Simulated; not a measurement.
**CH₂ (singlet): one geometry, many settings at scale of all distances = 1.505**

What do other methods and options give for CH₂ (singlet) at this geometry, and how long do they take?

Method: the settings change from run to run; program: unnamed code, Gaussian basis.

14 further runs of the same task are left out: 9 that didn't finish, 5 set aside as unsound or not needed.

## Step 1: What is computed

The geometry derives from a PBE0/def2-TZVP stationary point (not a proven minimum). All distances are scaled together.

3 atoms, charge 0, spin multiplicity 1.

Atoms are counted from 1 here; the program's logs count them from 0.

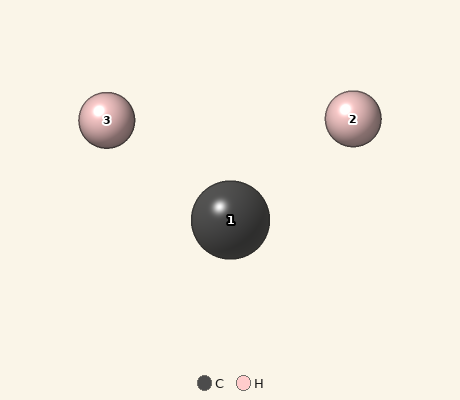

The geometry (carbon dark grey, hydrogen pink); atoms are numbered from 1 in the order of the file.

## Step 2: CCSD(T) on UHF/cc-pVDZ

File in.yaml:

```yaml
crystal:
  periodic: [false, false, false]
  atoms:
    - {symbol: C, position_ang: [0.000000, -0.152098, 0.000000]}
    - {symbol: H, position_ang: [0.000000, 0.906209, -1.297450]}
    - {symbol: H, position_ang: [0.000000, 0.906209, 1.297450]}
basis:
  gaussian: {orbitals: cc-pVDZ, point_charges: [{charge: 1.00, position_ang: [4.180, -0.518, -0.861]}]}
magnetization: {spin_polarized: true, initial_magnetization: 0}
correlation: {method: ccsd_t, electrons: outside_noble_gas}
```

The run is started by

```
> dft run in.yaml --threads 1 --pin off --events-out ev --progress --plain --max-ram 2393MiB
```

The log of the run (excerpt; [...] marks lines left out):

```text
Functional definition: HF
  name "HF"
  cite "Fock, Z. Phys. 61, 126 (1930) doi:10.1007/BF01340294"
  parent pbe
[...]
226 factors; integrals over basis functions are off by at most 6.2e-4 eV
[...]
mean field -1054.09430896 eV, -38.7372513634 hartree, gradient 1.8e-6 eV, S^2 1.034598; 14 other end points of the search recorded, 0 dependent functions left out
determinant -1054.09430896 eV, -38.7372513634 hartree, with singles and doubles -1058.09327187 eV, -38.8842105398 hartree
determinant -1054.08809431 eV, -38.7370229795 hartree, with singles and doubles -1058.10119217 eV, -38.8845016056 hartree
determinant -1053.95871784 eV, -38.7322684818 hartree, with singles and doubles -1058.19050257 eV, -38.8877837020 hartree
determinant -1053.89770807 eV, -38.7300264141 hartree, with singles and doubles -1057.37460635 eV, -38.8578000691 hartree
determinant -1052.77814467 eV, -38.6888832181 hartree, with singles and doubles -1055.91595683 eV, -38.8041956881 hartree
determinant -1054.09430896 eV, -38.7372513634 hartree, with singles and doubles -1058.26965868 eV, -38.8906926357 hartree
determinant -1054.08809431 eV, -38.7370229795 hartree, with singles and doubles -1058.27525091 eV, -38.8908981462 hartree
determinant -1053.95871784 eV, -38.7322684818 hartree, with singles and doubles -1058.30512458 eV, -38.8919959834 hartree
[...]
1 core orbitals not correlated: weight in the atoms' cores, before any rotation towards them, 1.000 or more for the frozen orbitals, at most 0.000 for the correlated occupied ones
reference -1053.95871784 eV, -38.7322684818 hartree; 3, 3 occupied and 20, 20 virtual orbitals, 226 factors
second order -2.86936674 eV of doubles, -0.00000000 eV of singles
cycle   1  -4.34640366 eV  change    3.1e-6 eV  update   4.3e-6
perturbative correction -0.17604386 eV, -0.0064694926 hartree
Total energy: -1058.48116536 eV, -38.8984653628 hartree
```

It took 0.72 s on 1 thread of Arm Neoverse V2, shared host.

From the report: ⟨S²⟩ of the determinant 0.794 (pure singlet: 0.00); correlation -4.5224 eV; T1 0.162; largest double amplitude 0.11. The determinant is far from a pure spin state, so its energy mixes those of several spin states (harmless only where they are near-degenerate, as at dissociation).

## Step 3: CISD/cc-pVTZ-DK

File in.yaml:

```yaml
crystal:
  periodic: [false, false, false]
  atoms:
    - {symbol: C, position_ang: [0.000000, -0.152098, 0.000000]}
    - {symbol: H, position_ang: [0.000000, 0.906209, -1.297450]}
    - {symbol: H, position_ang: [0.000000, 0.906209, 1.297450]}
basis:
  gaussian: {orbitals: cc-pVTZ-DK}
correlation: {active_space: {ras: {orbitals: [3, 0, 54], electrons: 6, max_holes: 2, max_particles: 2}, fixed_orbitals: true}}
accuracy: high
```

Same command.

The log of the run:

```text
Functional definition: HF
  name "HF"
  cite "Fock, Z. Phys. 61, 126 (1930) doi:10.1007/BF01340294"
  parent pbe
  exchange = exact_x
  correlation = 0
878 factors; integrals over basis functions are off by at most 2.5e-9 eV
mean field evaluation 1: about -1053.5197 eV, gradient 1.1e1 eV
mean field evaluation 2: about -1053.5196 eV, gradient 1.1e1 eV
mean field evaluation 4: about -1054.2032 eV, gradient 1.5e0 eV
mean field evaluation 8: about -1054.2276 eV, gradient 1.6e-1 eV
mean field evaluation 16: about -1054.2281 eV, gradient 1.8e-8 eV
mean field -1054.22807800 eV, -38.7421672849 hartree, gradient 1.8e-8 eV, S^2 0.000000; 0 other end points of the search recorded, 0 dependent functions left out
reference -1054.22807800 eV, -38.7421672849 hartree; 4, 4 occupied and 54, 54 virtual orbitals, 878 factors
state -1059.17779068 eV, -38.9240658710 hartree
Total energy: -1059.17779068 eV, -38.9240658710 hartree
Relativity: scalar
```

It took 1.1 s on 1 thread of Arm Neoverse V2, shared host.

From the report: 9,779 determinants.

## Step 4: MRCISD+Q(relaxed)(4,2)/def2-SVP

File in.yaml:

```yaml
crystal:
  periodic: [false, false, false]
  atoms:
    - {symbol: C, position_ang: [0.000000, -0.152098, 0.000000]}
    - {symbol: H, position_ang: [0.000000, 0.906209, -1.297450]}
    - {symbol: H, position_ang: [0.000000, 0.906209, 1.297450]}
basis:
  gaussian: {orbitals: def2-SVP}
correlation: {method: fic_mrcisd_q_relaxed, electrons: all, active_space: {window: {electrons: 4, orbitals: 2}}}
```

The command is unchanged.

The log of the run (excerpt; [...] marks lines left out):

```text
Functional definition: HF
  name "HF"
  cite "Fock, Z. Phys. 61, 126 (1930) doi:10.1007/BF01340294"
  parent pbe
[...]
252 factors; integrals over basis functions are off by at most 6.6e-4 eV
[...]
mean field -1052.48992291 eV, -38.6782912637 hartree, gradient 2.5e-6 eV, S^2 0.000000; 1 other end points of the search recorded, 0 dependent functions left out; unrestricted orbitals would lower it
reference -1052.48992291 eV, -38.6782912637 hartree; 4, 4 occupied and 20, 20 virtual orbitals, 252 factors
state -1052.48992291 eV, -38.6782912637 hartree
contracted CI cycle   1: correlation 0.00000000 eV, 0.0000000000 hartree, residual 1.56e1 eV
contracted CI cycle   2: correlation -3.93456144 eV, -0.1445924658 hartree, residual 3.75e0 eV
contracted CI cycle   3: correlation -4.28680473 eV, -0.1575371681 hartree, residual 1.48e0 eV
contracted CI cycle   4: correlation -4.34054811 eV, -0.1595122008 hartree, residual 5.68e-1 eV
contracted CI cycle   5: correlation -4.34781891 eV, -0.1597793978 hartree, residual 2.05e-1 eV
contracted CI cycle   6: correlation -4.34896825 eV, -0.1598216352 hartree, residual 8.97e-2 eV
contracted CI cycle   7: correlation -4.34914075 eV, -0.1598279746 hartree, residual 3.83e-2 eV
contracted CI cycle   8: correlation -4.34917004 eV, -0.1598290510 hartree, residual 1.87e-2 eV
contracted CI cycle   9: correlation -4.34917626 eV, -0.1598292797 hartree, residual 7.24e-3 eV
contracted CI cycle  10: correlation -4.34917738 eV, -0.1598293209 hartree, residual 3.60e-3 eV
contracted CI cycle  11: correlation -4.34917762 eV, -0.1598293294 hartree, residual 1.58e-3 eV
contracted CI cycle  12: correlation -4.34917766 eV, -0.1598293310 hartree, residual 6.54e-4 eV
state -1052.48992291 eV, -38.6782912637 hartree; corrected -1057.42175452 eV, -38.8595327324 hartree
WARN: 2 active orbitals are nearly empty or full. The corrections depend on them more than the energy does, and are more stable in an active space without them
Total energy: -1057.42175452 eV, -38.8595327324 hartree
```

It took 0.27 s on 1 thread of Arm Neoverse V2, shared host.

From the report: 1 determinant; active occupations 2.00, 2.00. The report marks this result as in doubt.

## Step 5: BCCD(T) on UHF/cc-pVDZ

File in.yaml:

```yaml
crystal:
  periodic: [false, false, false]
  atoms:
    - {symbol: C, position_ang: [0.000000, -0.152098, 0.000000]}
    - {symbol: H, position_ang: [0.000000, 0.906209, -1.297450]}
    - {symbol: H, position_ang: [0.000000, 0.906209, 1.297450]}
basis:
  gaussian: {orbitals: cc-pVDZ}
magnetization: {spin_polarized: true, initial_magnetization: 0}
correlation: {method: bccd_t, electrons: outside_noble_gas}
accuracy: high
scf: {omitted_lower_state_checks: [cluster_reference]}
```

Launched as before.

The log of the run (excerpt; [...] marks lines left out):

```text
Functional definition: HF
  name "HF"
  cite "Fock, Z. Phys. 61, 126 (1930) doi:10.1007/BF01340294"
  parent pbe
[...]
460 factors; integrals over basis functions are off by at most 2.3e-9 eV
[...]
mean field -1054.07705429 eV, -38.7366172662 hartree, gradient 9.9e-8 eV, S^2 0.991152; 14 other end points of the search recorded, 0 dependent functions left out
1 core orbitals not correlated: weight in the atoms' cores, before any rotation towards them, 1.000 or more for the frozen orbitals, at most 0.000 for the correlated occupied ones
reference -1054.07705429 eV, -38.7366172662 hartree; 3, 3 occupied and 20, 20 virtual orbitals, 460 factors
second order -2.50649321 eV of doubles, -0.00000000 eV of singles
cycle   1  -3.13282244 eV  change   -6.3e-1 eV  update   9.1e-2
[...]
cycle  50  -4.26227941 eV  change   1.2e-10 eV  update  1.6e-10
perturbative correction -0.18180829 eV, -0.0066813313 hartree
Total energy: -1058.52114199 eV, -38.8999344769 hartree
Checks for a lower state left out: cluster_reference
```

Wall time 0.96 s (1 thread of Arm Neoverse V2, shared host).

From the report: ⟨S²⟩ of the determinant 0.991 (pure singlet: 0.00); correlation -4.4441 eV; largest double amplitude 0.12. The determinant is far from a pure spin state, so its energy mixes those of several spin states (harmless only where they are near-degenerate, as at dissociation).

## Step 6: CISDT/cc-pVDZ

File in.yaml:

```yaml
crystal:
  periodic: [false, false, false]
  atoms:
    - {symbol: C, position_ang: [0.000000, -0.152098, 0.000000]}
    - {symbol: H, position_ang: [0.000000, 0.906209, -1.297450]}
    - {symbol: H, position_ang: [0.000000, 0.906209, 1.297450]}
basis:
  gaussian: {orbitals: cc-pVDZ}
correlation: {active_space: {ras: {orbitals: [3, 0, 20], electrons: 6, max_holes: 3, max_particles: 3}, fixed_orbitals: true}}
scf: {lower_state_search: full}
```

Launched as before.

The log of the run:

```text
Functional definition: HF
  name "HF"
  cite "Fock, Z. Phys. 61, 126 (1930) doi:10.1007/BF01340294"
  parent pbe
  exchange = exact_x
  correlation = 0
226 factors; integrals over basis functions are off by at most 6.2e-4 eV
mean field evaluation 1: about -1052.9144 eV, gradient 1.2e1 eV
mean field evaluation 2: about -1052.9146 eV, gradient 1.2e1 eV
mean field evaluation 4: about -1053.6140 eV, gradient 1.4e0 eV
mean field evaluation 8: about -1053.6343 eV, gradient 2.2e-4 eV
mean field -1053.63433833 eV, -38.7203477548 hartree, gradient 2.5e-6 eV, S^2 0.000000; 0 other end points of the search recorded, 0 dependent functions left out
reference -1053.63433833 eV, -38.7203477548 hartree; 4, 4 occupied and 20, 20 virtual orbitals, 226 factors
state -1058.20577023 eV, -38.8883447783 hartree
Total energy: -1058.20577023 eV, -38.8883447783 hartree
```

Run time: 0.54 s. Hardware: 1 thread of Arm Neoverse V2, shared host.

From the report: 19,901 determinants.

(Continued in part 2 of 2.)
